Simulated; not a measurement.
# Bands of GaN along high-symmetry lines under strain

GaN, hexagonal, space group P6₃mc (No. 186), a = 3.180 Å and c = 5.166 Å. An LDA calculation by the program (a plane-wave cutoff of 420 eV and 6 × 6 × 4 k-points). Changes of the cell edges count from the unstrained cell. Each panel has its zero at its own valence-band top.

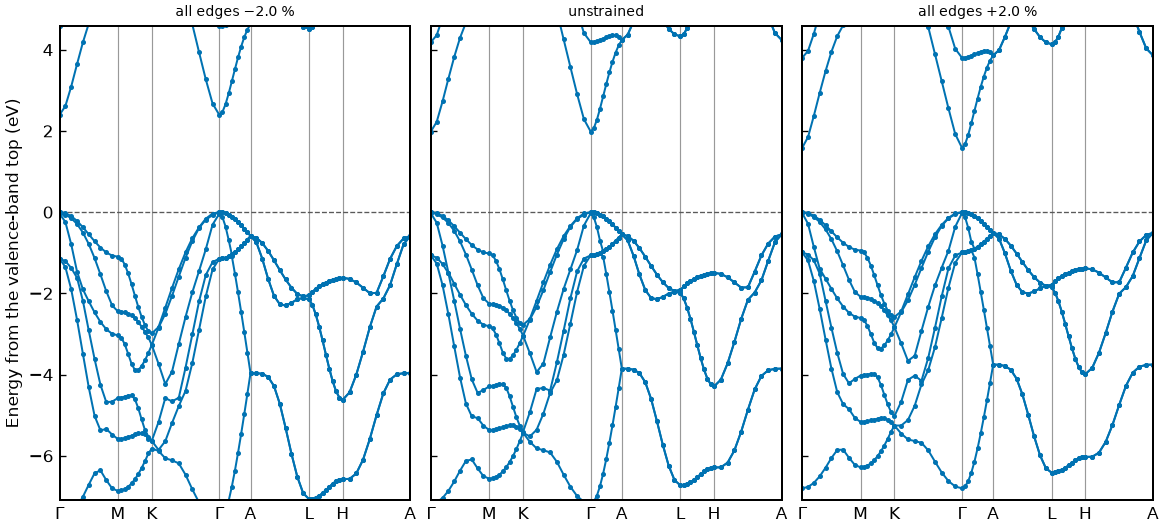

| cell | gap on the path (eV) | smallest vertical gap (eV) | valence top | conduction bottom |
| --- | --- | --- | --- | --- |
| all edges −2.0 % | 2.39 | 2.39 | Γ | Γ |
| unstrained | 1.98 | 1.98 | Γ | Γ |
| all edges +2.0 % | 1.58 | 1.58 | Γ | Γ |

The gap on this path is largest at all edges −2.0 %, 2.39 eV, and smallest at all edges +2.0 %, 1.58 eV. Gaps from LDA tend to fall short of measured ones, often by a third or more.

Run times and hardware (SCF and bands, LDA, GaN, 4 atoms, k-mesh 6×6×4, cutoff 420 eV): 3 runs, 2.1 to 2.3 s each, on 14 threads of Arm Neoverse V2, shared host.
